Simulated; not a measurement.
**SiPN (singlet): correlated methods under varied settings**

Aim: run SiPN (singlet) at one geometry under a spread of methods, basis sets, frozen cores, active spaces and options, and see what each costs and gives.

Program: an electronic-structure code, Gaussian basis. Level of theory: the settings change from run to run. These are calculated values, not measurements.

### 1 What is computed

The geometry is a PBE0/def2-TZVP stationary point (not a proven minimum).

3 atoms, charge 0, spin multiplicity 1.

Atoms are counted from 1 here; the program's logs count them from 0.

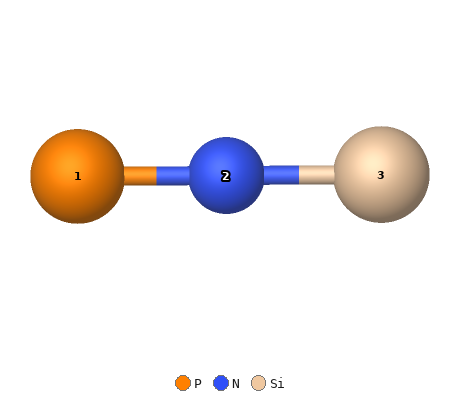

The geometry (phosphorus orange, nitrogen blue, silicon light orange); atoms are numbered from 1 in the order of the file.

### 2 HF/cc-pVDZ

in.yaml

```yaml
crystal:
  periodic: [false, false, false]
  atoms:
    - {symbol: P, position_ang: [0.000000, 0.000000, 1.588200]}
    - {symbol: N, position_ang: [0.000000, 0.000000, 0.021900]}
    - {symbol: Si, position_ang: [0.000000, 0.000000, -1.610100]}
basis:
  gaussian: {orbitals: cc-pVDZ}
magnetization: {spin_polarized: false}
hamiltonian: {xc: hf}
accuracy: high
output: {orbitals: {seedname: orbitals}}
```

Launch:

```
dft run in.yaml --threads 1 --pin off --events-out ev --progress --plain --max-ram 2393MiB
```

What it wrote:

```text
Functional definition: HF
  name "HF"
  cite "Fock, Z. Phys. 61, 126 (1930) doi:10.1007/BF01340294"
  parent pbe
  exchange = exact_x
  correlation = 0
1000 factors; integrals over basis functions are off by at most 3.0e-9 eV
mean field evaluation 1: about -18611.1325 eV, gradient 2.8e1 eV
mean field evaluation 2: about -18611.3799 eV, gradient 2.9e1 eV
mean field evaluation 4: about -18613.4034 eV, gradient 2.6e0 eV
mean field evaluation 8: about -18613.4561 eV, gradient 2.8e-1 eV
mean field evaluation 16: about -18613.4571 eV, gradient 2.0e-6 eV
mean field evaluation 32: about -18602.5014 eV, gradient 4.1e1 eV
mean field -18613.45711515 eV, -684.0319323273 hartree, gradient 6.1e-8 eV, S^2 0.000000; 0 other end points of the search recorded, 0 dependent functions left out
reference -18613.45711515 eV, -684.0319323273 hartree; 18, 18 occupied and 32, 32 virtual orbitals, 1000 factors
Total energy: -18613.45711515 eV, -684.0319323273 hartree
```

Run time: 0.63 s. Hardware: 1 thread of Intel Xeon 6975P-C, shared host.

### 3 BCCD(T) on RHF/6-31G*

Edit in.yaml of step 2 so:

```diff
@@ -7,6 +7,4 @@
 basis:
-  gaussian: {orbitals: cc-pVDZ}
+  gaussian: {orbitals: "6-31G*"}
 magnetization: {spin_polarized: false}
-hamiltonian: {xc: hf}
-accuracy: high
-output: {orbitals: {seedname: orbitals}}
+correlation: {method: bccd_t, electrons: outside_noble_gas}
```

The command is unchanged.

What it wrote (excerpt; [...] marks lines left out):

```text
Functional definition: HF
  name "HF"
  cite "Fock, Z. Phys. 61, 126 (1930) doi:10.1007/BF01340294"
  parent pbe
[...]
471 factors; integrals over basis functions are off by at most 1.1e-3 eV
[...]
mean field -18612.64649162 eV, -684.0021424623 hartree, gradient 6.6e-6 eV, S^2 0.000000; 2 other end points of the search recorded, 0 dependent functions left out; unrestricted orbitals would lower it
[...]
unrestricted determinant -18613.71187791 eV, -684.0412946862 hartree, S^2 1.1443
11 core orbitals not correlated: weight in the atoms' cores, before any rotation towards them, 1.000 or more for the frozen orbitals, at most 0.000 for the correlated occupied ones
reference -18612.64649162 eV, -684.0021424623 hartree; 7, 7 occupied and 35, 35 virtual orbitals, 471 factors
second order -9.19507775 eV of doubles, -0.00000000 eV of singles
cycle   1  -9.27210279 eV  change   -7.7e-2 eV  update   1.3e-1
[...]
cycle  15  -9.82015755 eV  change    2.7e-6 eV  update   4.9e-6
perturbative correction -0.57787038 eV, -0.0212363448 hartree
Total energy: -18623.04451955 eV, -684.3842629405 hartree
```

Run time: 2.4 s. Hardware: 1 thread of Intel Xeon 6975P-C, shared host.

From the report: correlation -10.3980 eV; largest double amplitude 0.14.

### 4 CCSDT/6-31G

Edit in.yaml of step 3 so:

```diff
@@ -7,4 +7,7 @@
 basis:
-  gaussian: {orbitals: "6-31G*"}
+  gaussian: {orbitals: 6-31G}
 magnetization: {spin_polarized: false}
-correlation: {method: bccd_t, electrons: outside_noble_gas}
+hamiltonian: {xc: {name: PBE0}, pseudopotentials: {relativity: none}}
+correlation: {method: ccsdt, electrons: outside_noble_gas}
+scf: {lower_state_search: light}
+output: {forces: true}
```

The command is unchanged.

What it wrote (excerpt; [...] marks lines left out):

```text
Functional definition: PBE0
  name "PBE0"
  cite "Adamo & Barone, J. Chem. Phys. 110, 6158 (1999) doi:10.1063/1.478522"
  cite "Perdew, Burke & Ernzerhof, Phys. Rev. Lett. 77, 3865 (1996) doi:10.1103/PhysRevLett.77.3865"
  parent pbe
[...]
722 factors; integrals over basis functions are off by at most 5.2e-8 eV
[...]
mean field -18642.39096786 eV, -685.0952318023 hartree, gradient 2.4e-6 eV, S^2 0.000000; 3 other end points of the search recorded, 0 dependent functions left out; unrestricted orbitals would lower it
unrestricted determinant -18611.39322670 eV, -683.9560858259 hartree, S^2 1.1339
11 core orbitals not correlated: weight in the atoms' cores, before any rotation towards them, 1.000 or more for the frozen orbitals, at most 0.000 for the correlated occupied ones
reference -18610.04324554 eV, -683.9064749332 hartree; 7, 7 occupied and 17, 17 virtual orbitals, 722 factors
second order -6.46018759 eV of doubles, -0.24928572 eV of singles
cycle   1  -6.04847747 eV  change    6.5e-1 eV  update   1.5e-1
[...]
cycle  23  -6.94888581 eV  change    1.6e-6 eV  update   1.4e-6
WARN: these amplitudes may be one of several solutions (largest doubles amplitude 0.56, level shift 0.00 eV)
[...]
Total energy: -18616.99213135 eV, -684.1618417766 hartree
Atom 0 at     0.000000     0.000000     1.588200 Å, force    -0.000000     0.000000     4.239363 eV/Å
Atom 1 at     0.000000     0.000000     0.021900 Å, force     0.000000     0.000000    -1.354309 eV/Å
Atom 2 at     0.000000     0.000000    -1.610100 Å, force    -0.000000     0.000000    -2.885053 eV/Å
Dipole moment:     0.000000    -0.000000    -0.051602 e Å
```

Run time: 4.8 s. Hardware: 1 thread of Intel Xeon 6975P-C, shared host.

From the report: correlation -6.9489 eV; T1 0.011; largest double amplitude 0.56. The orbitals are Kohn-Sham ones, so correlation energy and T1 don't compare with those on Hartree-Fock orbitals. The report flags that the cluster equations may have other roots.

### 5 MRCISD+Q(relaxed)(8,7)/6-31G

in.yaml

```yaml
crystal:
  periodic: [false, false, false]
  atoms:
    - {symbol: P, position_ang: [0.000000, 0.000000, 1.588200]}
    - {symbol: N, position_ang: [0.000000, 0.000000, 0.021900]}
    - {symbol: Si, position_ang: [0.000000, 0.000000, -1.610100]}
basis:
  gaussian: {orbitals: 6-31G}
correlation: {method: fic_mrcisd_q_relaxed, electrons: outside_noble_gas, active_space: {window: {electrons: 8, orbitals: 7}}}
```

The command is unchanged.

What it wrote (excerpt; [...] marks lines left out):

```text
Functional definition: HF
  name "HF"
  cite "Fock, Z. Phys. 61, 126 (1930) doi:10.1007/BF01340294"
  parent pbe
[...]
412 factors; integrals over basis functions are off by at most 8.9e-5 eV
[...]
mean field -18610.48159542 eV, -683.9225839941 hartree, gradient 2.7e-6 eV, S^2 0.000000; 3 other end points of the search recorded, 0 dependent functions left out; unrestricted orbitals would lower it
reference -18610.48159542 eV, -683.9225839941 hartree; 18, 18 occupied and 17, 17 virtual orbitals, 412 factors
state -18613.23964024 eV, -684.0239402719 hartree
contracted CI cycle   1: correlation 0.00000000 eV, 0.0000000000 hartree, residual 1.35e1 eV
contracted CI cycle   2: correlation -3.18037384 eV, -0.1168765827 hartree, residual 3.62e0 eV
contracted CI cycle   3: correlation -3.40760346 eV, -0.1252271173 hartree, residual 1.83e0 eV
contracted CI cycle   4: correlation -3.45795349 eV, -0.1270774468 hartree, residual 8.95e-1 eV
[...]
contracted CI cycle   8: correlation -3.91740979 eV, -0.1439621545 hartree, residual 2.37e-2 eV
contracted CI cycle   9: correlation -3.91742517 eV, -0.1439627197 hartree, residual 1.23e-2 eV
contracted CI cycle  10: correlation -3.91742815 eV, -0.1439628293 hartree, residual 4.74e-3 eV
contracted CI cycle  11: correlation -3.91742862 eV, -0.1439628464 hartree, residual 1.92e-3 eV
contracted CI cycle  12: correlation -3.91742869 eV, -0.1439628491 hartree, residual 8.15e-4 eV
state -18612.88081257 eV, -684.0107535982 hartree; corrected -18617.10153648 eV, -684.1658623411 hartree
state -18612.88081257 eV, -684.0107535982 hartree; corrected -18617.10153648 eV, -684.1658623411 hartree
the orbitals are reached from a further start. From the first start the search ends at -18613.23959887 eV, -684.0239387517 hartree
WARN: the results are in doubt because another end's mean lies 0.359 eV lower, and its corrected mean 0.066 eV higher
Total energy: -18617.10153648 eV, -684.1658623411 hartree
In doubt: another end's mean lies 0.359 eV lower, and its corrected mean 0.066 eV higher
```

Wall time 3.7 s (1 thread of Intel Xeon 6975P-C, shared host).

From the report: 308 determinants; active occupations 1.97, 1.93, 1.93, 0.98, 0.98, 0.10, 0.10. The program marks this result as in doubt; its last lines say why.

### 6 MP2 on RHF/aug-cc-pVDZ

in.yaml

```yaml
crystal:
  periodic: [false, false, false]
  atoms:
    - {symbol: P, position_ang: [0.000000, 0.000000, 1.588200]}
    - {symbol: N, position_ang: [0.000000, 0.000000, 0.021900]}
    - {symbol: Si, position_ang: [0.000000, 0.000000, -1.610100]}
basis:
  gaussian: {orbitals: aug-cc-pVDZ, point_charges: [{charge: -1.00, position_ang: [3.676, 0.371, 0.859]}]}
magnetization: {spin_polarized: false}
correlation: {method: mp2, electrons: outside_noble_gas}
```

Same command.

What it wrote (excerpt; [...] marks lines left out):

```text
Functional definition: HF
  name "HF"
  cite "Fock, Z. Phys. 61, 126 (1930) doi:10.1007/BF01340294"
  parent pbe
[...]
790 factors; integrals over basis functions are off by at most 7.7e-4 eV
[...]
mean field -18613.98291865 eV, -684.0512552496 hartree, gradient 1.5e-6 eV, S^2 0.000000; 6 other end points of the search recorded, 0 dependent functions left out; unrestricted orbitals would lower it
[...]
11 core orbitals not correlated: weight in the atoms' cores, before any rotation towards them, 1.000 or more for the frozen orbitals, at most 0.000 for the correlated occupied ones
reference -18613.98291865 eV, -684.0512552496 hartree; 7, 7 occupied and 59, 59 virtual orbitals, 790 factors
second order -9.93598458 eV of doubles, -0.00000000 eV of singles
Total energy: -18623.91890323 eV, -684.4163959482 hartree
```

Run time: 1.6 s. Hardware: 1 thread of Intel Xeon 6975P-C, shared host.

### 7 CCSD/def2-mTZVP

in.yaml

```yaml
crystal:
  periodic: [false, false, false]
  atoms:
    - {symbol: P, position_ang: [0.000000, 0.000000, 1.588200]}
    - {symbol: N, position_ang: [0.000000, 0.000000, 0.021900]}
    - {symbol: Si, position_ang: [0.000000, 0.000000, -1.610100]}
basis:
  gaussian: {orbitals: def2-mTZVP}
magnetization: {spin_polarized: false}
hamiltonian: {xc: {name: PBE}}
correlation: {method: ccsd, electrons: all}
accuracy: high
```

Launched as before.

What it wrote (excerpt; [...] marks lines left out):

```text
Functional definition: PBE
  name "PBE"
  cite "Perdew, Burke & Ernzerhof, Phys. Rev. Lett. 77, 3865 (1996) doi:10.1103/PhysRevLett.77.3865"
  parent pbe
[...]
1015 factors; integrals over basis functions are off by at most 4.0e-9 eV
[...]
mean field -18644.84340035 eV, -685.1853570341 hartree, gradient 3.6e-8 eV, S^2 0.000000; 3 other end points of the search recorded, 0 dependent functions left out; unrestricted orbitals would lower it
[...]
unrestricted determinant -18615.26927306 eV, -684.0985279024 hartree, S^2 1.1445
reference -18613.25288116 eV, -684.0244268668 hartree; 18, 18 occupied and 45, 45 virtual orbitals, 1015 factors
second order -12.88315463 eV of doubles, -0.74228549 eV of singles
cycle   1  -12.54812208 eV  change     1.1e0 eV  update   1.5e-1
[...]
cycle  27  -13.27363267 eV  change   -2.4e-9 eV  update   2.5e-9
WARN: the results are in doubt because among natural orbitals full CI differs from the method by -0.099 eV
Total energy: -18626.52651384 eV, -684.5122238703 hartree
In doubt: among natural orbitals full CI differs from the method by -0.099 eV
```

Wall time 5.5 s (1 thread of Intel Xeon 6975P-C, shared host).

From the report: correlation -13.2736 eV; T1 0.012; largest double amplitude 0.14. The orbitals are Kohn-Sham ones, so correlation energy and T1 don't compare with those on Hartree-Fock orbitals. Mind the lines of doubt at the end of the log.

### 8 NEVPT4(SD)(10,7)/STO-3G

in.yaml

```yaml
crystal:
  periodic: [false, false, false]
  atoms:
    - {symbol: P, position_ang: [0.000000, 0.000000, 1.588200]}
    - {symbol: N, position_ang: [0.000000, 0.000000, 0.021900]}
    - {symbol: Si, position_ang: [0.000000, 0.000000, -1.610100]}
basis:
  gaussian: {orbitals: STO-3G}
correlation: {method: fic_nevpt4_sd, electrons: all, active_space: {window: {electrons: 10, orbitals: 7}}}
scf: {lower_state_search: off}
```

Same command.

What it wrote (excerpt; [...] marks lines left out):

```text
Functional definition: HF
  name "HF"
  cite "Fock, Z. Phys. 61, 126 (1930) doi:10.1007/BF01340294"
  parent pbe
[...]
254 factors; integrals over basis functions are off by at most 1.9e-5 eV
[...]
mean field -18398.39821629 eV, -676.1286635664 hartree, gradient 8.9e-6 eV, S^2 0.000000; 0 other end points of the search recorded, 0 dependent functions left out
reference -18398.39821629 eV, -676.1286635664 hartree; 18, 18 occupied and 5, 5 virtual orbitals, 254 factors
state -18401.01728385 eV, -676.2249125240 hartree
state -18401.01728385 eV, -676.2249125240 hartree; corrected -18403.50141764 eV, -676.3162027571 hartree
Total energy: -18403.50141764 eV, -676.3162027571 hartree
Checks for a lower state left out: stability, starts, cluster_reference, orbital_swaps, neighbouring_geometries, increment
```

Wall time 0.69 s (1 thread of Intel Xeon 6975P-C, shared host).

From the report: 113 determinants; active occupations 2.00, 1.99, 1.95, 1.91, 1.81, 0.24, 0.10.

### 9 BCCD/cc-pVDZ

in.yaml

```yaml
crystal:
  periodic: [false, false, false]
  atoms:
    - {symbol: P, position_ang: [0.000000, 0.000000, 1.588200]}
    - {symbol: N, position_ang: [0.000000, 0.000000, 0.021900]}
    - {symbol: Si, position_ang: [0.000000, 0.000000, -1.610100]}
basis:
  gaussian: {orbitals: cc-pVDZ}
magnetization: {spin_polarized: false}
hamiltonian: {xc: {name: r2SCAN}}
correlation: {method: bccd, electrons: all}
accuracy: high
```

Launched as before.

What it wrote (excerpt; [...] marks lines left out):

```text
Functional definition: r2SCAN
  name "r2SCAN"
  cite "Furness, Kaplan, Ning, Perdew & Sun, J. Phys. Chem. Lett. 11, 8208 (2020) doi:10.1021/acs.jpclett.0c02405"
  cite "Furness, Kaplan, Ning, Perdew & Sun, J. Phys. Chem. Lett. 11, 9248 (2020) doi:10.1021/acs.jpclett.0c03077"
  parent r2scan
[...]
1000 factors; integrals over basis functions are off by at most 3.0e-9 eV
[...]
mean field -18651.49830039 eV, -685.4299200999 hartree, gradient 5.8e-8 eV, S^2 0.000000; 4 other end points of the search recorded, 0 dependent functions left out; unrestricted orbitals would lower it
unrestricted determinant -18614.58603584 eV, -684.0734193975 hartree, S^2 1.1596
reference -18612.87786769 eV, -684.0106453757 hartree; 18, 18 occupied and 32, 32 virtual orbitals, 1000 factors
second order -10.71055668 eV of doubles, -0.39887591 eV of singles
cycle   1  -10.37918909 eV  change    7.2e-1 eV  update   1.5e-1
[...]
cycle  28  -11.04697062 eV  change   9.6e-10 eV  update   2.7e-9
WARN: the results are in doubt because among natural orbitals full CI differs from the method by -0.100 eV
Total energy: -18623.92483831 eV, -684.4166140581 hartree
In doubt: among natural orbitals full CI differs from the method by -0.100 eV
```

Run time: 9.5 s. Hardware: 1 thread of Intel Xeon 6975P-C, shared host.

From the report: correlation -11.0470 eV; largest double amplitude 0.14. The program marks this result as in doubt; its last lines say why.

### 10 CCSD on RHF/cc-pVDZ

Edit in.yaml of step 9 so:

```diff
@@ -9,4 +9,3 @@
 magnetization: {spin_polarized: false}
-hamiltonian: {xc: {name: r2SCAN}}
-correlation: {method: bccd, electrons: all}
-accuracy: high
+correlation: {method: ccsd, electrons: all}
+output: {forces: true}
```

The command is unchanged.

What it wrote (excerpt; [...] marks lines left out):

```text
Functional definition: HF
  name "HF"
  cite "Fock, Z. Phys. 61, 126 (1930) doi:10.1007/BF01340294"
  parent pbe
[...]
513 factors; integrals over basis functions are off by at most 9.1e-4 eV
[...]
mean field -18613.45701637 eV, -684.0319286972 hartree, gradient 6.9e-6 eV, S^2 0.000000; 2 other end points of the search recorded, 0 dependent functions left out; unrestricted orbitals would lower it
[...]
unrestricted determinant -18614.58590724 eV, -684.0734146716 hartree, S^2 1.1596
reference -18613.45701637 eV, -684.0319286972 hartree; 18, 18 occupied and 32, 32 virtual orbitals, 513 factors
second order -9.85635394 eV of doubles, -0.00000000 eV of singles
cycle   1  -9.87361801 eV  change   -1.7e-2 eV  update   1.4e-1
[...]
cycle  15  -10.50555980 eV  change    4.4e-6 eV  update   2.5e-6
WARN: the results are in doubt because among natural orbitals full CI differs from the method by -0.092 eV
[...]
Total energy: -18623.96257617 eV, -684.4180008990 hartree
Atom 0 at     0.000000     0.000000     1.588200 Å, force     0.000000    -0.000000     1.500921 eV/Å
Atom 1 at     0.000000     0.000000     0.021900 Å, force     0.000000    -0.000000    -0.263923 eV/Å
Atom 2 at     0.000000     0.000000    -1.610100 Å, force    -0.000000    -0.000000    -1.236998 eV/Å
Dipole moment:     0.000000    -0.000000    -0.066879 e Å
In doubt: among natural orbitals full CI differs from the method by -0.092 eV
```

Run time: 4.5 s. Hardware: 1 thread of Intel Xeon 6975P-C, shared host.

From the report: correlation -10.5056 eV; T1 0.020; largest double amplitude 0.14. The program marks this result as in doubt; its last lines say why.

### 11 The runs in one table

 † marks a result that the program doubts.

```csv
level,correlated,functions,energy (eV),time
HF/cc-pVDZ,,50,-18613.4571,0.63 s
BCCD(T) on RHF/6-31G*,outside noble gas,53,-18623.0445,2.4 s
CCSDT/6-31G (on PBE0 orbitals) †,outside noble gas,35,-18616.9921,4.8 s
"MRCISD+Q(relaxed)(8,7)/6-31G †",outside noble gas,35,-18617.1015,3.7 s
MP2 on RHF/aug-cc-pVDZ (beside a point charge),outside noble gas,77,-18623.9189,1.6 s
CCSD/def2-mTZVP (on PBE orbitals) †,all,63,-18626.5265,5.5 s
"NEVPT4(SD)(10,7)/STO-3G",all,23,-18403.5014,0.69 s
BCCD/cc-pVDZ (on r2SCAN orbitals) †,all,50,-18623.9248,9.5 s
CCSD on RHF/cc-pVDZ †,all,50,-18623.9626,4.5 s
```

### 12 Results

| quantity | value |
| --- | --- |
| runs | 9 |
| quickest | HF/cc-pVDZ, 0.63 s |
| slowest | BCCD/cc-pVDZ (on r2SCAN orbitals) †, 9.5 s |

In words: Total energies in different bases, with other cores or another treatment of relativity can't be set against each other. BCCD/cc-pVDZ (on r2SCAN orbitals) † took 15 times as long as HF/cc-pVDZ; the jobs differ in more than the method.
